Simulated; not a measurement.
# NaLaS2: densities and their differences, part 2 of 2

Aim: see in NaLaS2 how the density differs from that of free atoms, which states sit where, how compression changes the bonding charge, how the density follows a moved atom, where an added electron goes and where a hole goes. The geometry is as listed and is not relaxed.

DFT PBE, scalar-relativistic, plane waves, PAW. Earlier steps stand in the parts before.

**7. Adding 0.25 electron a cell**

A uniform background keeps the cell neutral, and the atoms stay fixed.

Contents of input.yaml:

```yaml
crystal:
  lattice:
    - [-2.1085211027, 3.6520656788, 0.0]
    - [-4.2170422054, 0.0, 0.0]
    - [-2.1085211027, 1.2173552263, 6.6171558455]
  atoms:
    - { symbol: Na, position: [0.5, 0.5, 0.5] }
    - { symbol: La, position: [0.0, 0.0, 0.0] }
    - { symbol: S, position: [0.25436809, 0.25436809, 0.23689573] }
    - { symbol: S, position: [0.74563191, 0.74563191, 0.76310427] }
total_charge: -0.25
basis:
  ecutwfc: 420
  fft_grid_basis: typed
kpoints:
  mp_grid: { grid: [9, 9, 8] }
hamiltonian:
  xc: pbe
  pseudopotentials: { kind: paw }
scf:
  occupations: { method: gaussian, width: 0.05 }
output:
  forces: true
  stress: true
  eigenvalues: true
  bader: true
  write_density: true
  volumetric_format: npy
```

Run with:

```
$ dft run input.yaml --threads 1 --pin off --max-ram 2560MiB --backend cpu --events-out ev --progress --plain --runs-dir out
```

Output (excerpt; [...] marks lines left out):

```text
Warning: crystal.symmetry: narrowed to the stabiliser of the k-point mesh — unitary ops 12 → 4; excluded 8 operations that carry a point of the 9×9×8 mesh (shift [0, 0, 0]) off the mesh (the run samples exactly the mesh kpoints.mp_grid names, as under crystal.symmetry.detect: false, and [...]
Warning: RAYON_NUM_THREADS=1 ignored (pool sized by the plan → 1); use --threads N
[...]
Pseudopotentials: kind: paw
Pseudopotential: Na, paw, valence charge 9, recommended cutoff 420 eV (normal), Na.paw
Pseudopotential: La, paw, valence charge 11, recommended cutoff 420 eV (normal), La.paw
Pseudopotential: S, paw, valence charge 6, recommended cutoff 420 eV (normal), S.paw
Functional definition: PBE
[...]
Crystal: 4 atoms, lattice volume = 101.910 Å³
Basis set: ecut = 420 eV, 2003 PW (Γ), exchange–correlation on 60×60×96 points (8 copies of the dense FFT grid, shifted against one another)
Bands: 21, of which v1, the nominal top of the filled ones, is band 16 counted from 1 (15 counted from 0)
Symmetry: 4 space group operations
k-points: 185 of 648
[...]
SCF converged after 8 iterations
Free energy (F): -9546.075553 eV
[...]
E sigma→0 (E₀):  -9546.074582 eV
Entropy (-TS):   -0.001942 eV (-0.485 meV/atom)
Fermi energy:    8.170351 eV
[...]
--- Forces (eV/Å), atoms counted from 1 ---
  atom   1  Na    -0.00000000     0.00000000     0.00000000
  atom   2  La     0.00000000    -0.00000000     0.00000000
  atom   3  S     -0.00003178     0.00001835     0.17234597
  atom   4  S      0.00003178    -0.00001835    -0.17234597
[...]
--- Stress (GPa, compression-positive) ---
       -1.518820      -0.000364       0.000173
       -0.000364      -1.519240      -0.000100
        0.000173      -0.000100      -0.569242
  P = ⅓ Tr σ = -1.2024 GPa (-12.024 kbar)
--- Band table (eV; the first three rows and the last of 185) ---
  k-point 0: bands = ["-45.1201", "-25.4907", "-17.0435", "-17.0290", "-17.0289", "-9.5993", "-9.0792", "-9.0791", "-5.5227", "-4.4811", "2.7459", "3.8594", "3.8595", "5.2037", "5.2037", "5.2252", "9.0373", "9.0950", "9.0950", "9.2963", "9.2964"]
[...]
--- Bader charges: 4 sites ---
  site symbol  charge [e]  shift [e]
     0     Na      0.8455     0.0000
     1     La      1.7183     0.0000
     2      S     -1.4069     0.0000
     3      S     -1.4069     0.0000
  estimated error of the sums over rays = 5.0e-4 e
```

Wall time 46 s (1 thread of Arm Neoverse V1, shared host); peak memory 0.57 GiB.

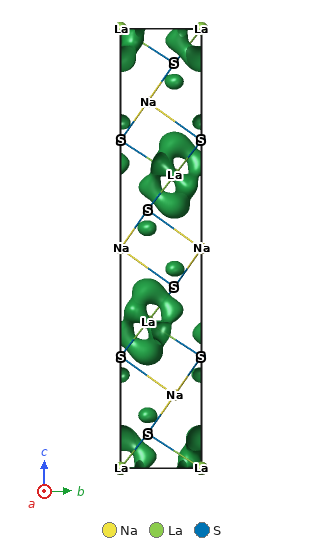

Where the extra electron sits when 0.25 electron is added to the 4-atom cell (uniform compensating background, atoms fixed); the change of density for each carrier, counted positive where the carrier is: green surfaces at +0.02 (nothing reaches −0.02) 1/Å³, in the conventional cell seen along the a axis.

*Describe the change of density.*

In space (atomic cells sized by Bader volumes, not orbital character) the change of density that the added electron brings, screening included, divides as S about 65 %, La about 30 % and Na little; this need not match the band edge's orbital character. Outside the cores it is densest 1.2 Å from a La nucleus. There is almost no counter-flow of charge.

**8. Removing 0.25 electron a cell**

A uniform background keeps the cell neutral, and the atoms stay fixed.

Contents of input.yaml:

```yaml
crystal:
  lattice:
    - [-2.1085211027, 3.6520656788, 0.0]
    - [-4.2170422054, 0.0, 0.0]
    - [-2.1085211027, 1.2173552263, 6.6171558455]
  atoms:
    - { symbol: Na, position: [0.5, 0.5, 0.5] }
    - { symbol: La, position: [0.0, 0.0, 0.0] }
    - { symbol: S, position: [0.25436809, 0.25436809, 0.23689573] }
    - { symbol: S, position: [0.74563191, 0.74563191, 0.76310427] }
total_charge: 0.25
basis:
  ecutwfc: 420
  fft_grid_basis: typed
kpoints:
  mp_grid: { grid: [9, 9, 8] }
hamiltonian:
  xc: pbe
  pseudopotentials: { kind: paw }
scf:
  occupations: { method: gaussian, width: 0.05 }
output:
  forces: true
  stress: true
  eigenvalues: true
  bader: true
  write_density: true
  volumetric_format: npy
```

Run with:

```
$ dft run input.yaml --threads 1 --pin off --max-ram 2560MiB --backend cpu --events-out ev --progress --plain --runs-dir out
```

Output (excerpt; [...] marks lines left out):

```text
Warning: crystal.symmetry: narrowed to the stabiliser of the k-point mesh — unitary ops 12 → 4; excluded 8 operations that carry a point of the 9×9×8 mesh (shift [0, 0, 0]) off the mesh (the run samples exactly the mesh kpoints.mp_grid names, as under crystal.symmetry.detect: false, and [...]
Warning: RAYON_NUM_THREADS=1 ignored (pool sized by the plan → 1); use --threads N
[...]
[... 5 set-up lines as earlier in the session ...]
[...]
Crystal: 4 atoms, lattice volume = 101.910 Å³
Basis set: ecut = 420 eV, 2003 PW (Γ), exchange–correlation on 60×60×96 points (8 copies of the dense FFT grid, shifted against one another)
Bands: 20, of which v1, the nominal top of the filled ones, is band 16 counted from 1 (15 counted from 0)
[... 1 set-up line as earlier in the session ...]
k-points: 185 of 648
[...]
SCF converged after 8 iterations
Free energy (F): -9549.396809 eV
[...]
E sigma→0 (E₀):  -9549.394427 eV
Entropy (-TS):   -0.004764 eV (-1.191 meV/atom)
Fermi energy:    5.132357 eV
[...]
--- Forces (eV/Å), atoms counted from 1 ---
  atom   1  Na     0.00000000     0.00000000    -0.00000000
  atom   2  La     0.00000000     0.00000000     0.00000000
  atom   3  S      0.00018626    -0.00010754    -0.04566501
  atom   4  S     -0.00018626     0.00010754     0.04566501
[...]
--- Stress (GPa, compression-positive) ---
        2.315689       0.000017       0.000973
        0.000017       2.315709      -0.000562
        0.000973      -0.000562       1.478675
  P = ⅓ Tr σ = 2.0367 GPa (20.367 kbar)
--- Band table (eV; the first three rows and the last of 185) ---
  k-point 0: bands = ["-44.7874", "-25.6318", "-16.7157", "-16.7014", "-16.7014", "-9.7057", "-9.1946", "-9.1945", "-5.5669", "-4.5530", "2.7715", "3.8300", "3.8300", "5.1688", "5.1688", "5.1744", "8.8948", "9.1026", "9.1026", "9.1207"]
[...]
--- Bader charges: 4 sites ---
  site symbol  charge [e]  shift [e]
     0     Na      0.8564     0.0000
     1     La      1.8623     0.0000
     2      S     -1.2344     0.0000
     3      S     -1.2344     0.0000
  estimated error of the sums over rays = 5.0e-4 e
```

It took 44 s on 1 thread of Arm Neoverse V1, shared host; peak memory 0.56 GiB.

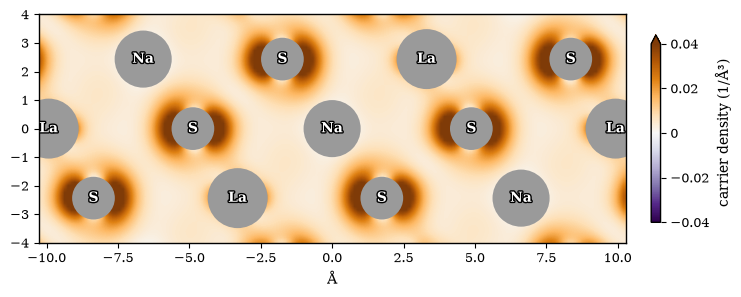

Where the hole sits when 0.25 electron is taken from the 4-atom cell (uniform compensating background, atoms fixed); the change of density for each carrier, counted positive where the carrier is: a map on the (110) plane of the conventional cell, with grey discs over the atomic cores.

*Describe the change of density.*

In space (atomic cells sized by Bader volumes, not orbital character) the change of density that the hole brings, screening included, divides as S about 80 %, La about 15 % and Na little; this need not match the band edge's orbital character. Outside the cores it is densest at the edge of the S core regions. There is almost no counter-flow of charge.

**9. What came out**

This closing draws on all 2 parts.

```
                          quantity                                                      value
                   gap on the mesh                                                    2.60 eV
                          pressure                                                    0.4 GPa
                     Bader charges                              Na +0.85, La +1.83, S -1.34 e
       the top of the valence band                                                S 3p (90 %)
 the bottom of the conduction band                 La 5d (65 %), La 4f (25 %) and S 3p (10 %)
                    at 90 % volume  7.8 GPa, gap 2.54 eV, Bader Na +0.84, La +1.78, S -1.31 e
stiffness against the shift of Na1                                                  2.1 eV/Å²
```

La–S (2.90 Å): Δρ is +0.05 e/Å³ at the midpoint. Na–S (2.99 Å): Δρ is +0.01 e/Å³ at the midpoint, with little build-up between the atoms. La–S goes from 2.90 to 2.80 Å with the volume, and the deformation density at its midpoint stays at +0.05 e/Å³. In space (atomic cells sized by Bader volumes, not orbital character) the change of density that the added electron brings, screening included, divides as S about 65 %, La about 30 % and Na little; this need not match the band edge's orbital character. In space (atomic cells sized by Bader volumes, not orbital character) the change of density that the hole brings, screening included, divides as S about 80 %, La about 15 % and Na little; this need not match the band edge's orbital character. Spin-orbit coupling is left out, which matters for the bands of La.

The gaps are Kohn-Sham values of a semilocal functional, not quasiparticle or optical gaps. Such gaps usually fall short of the measured ones.
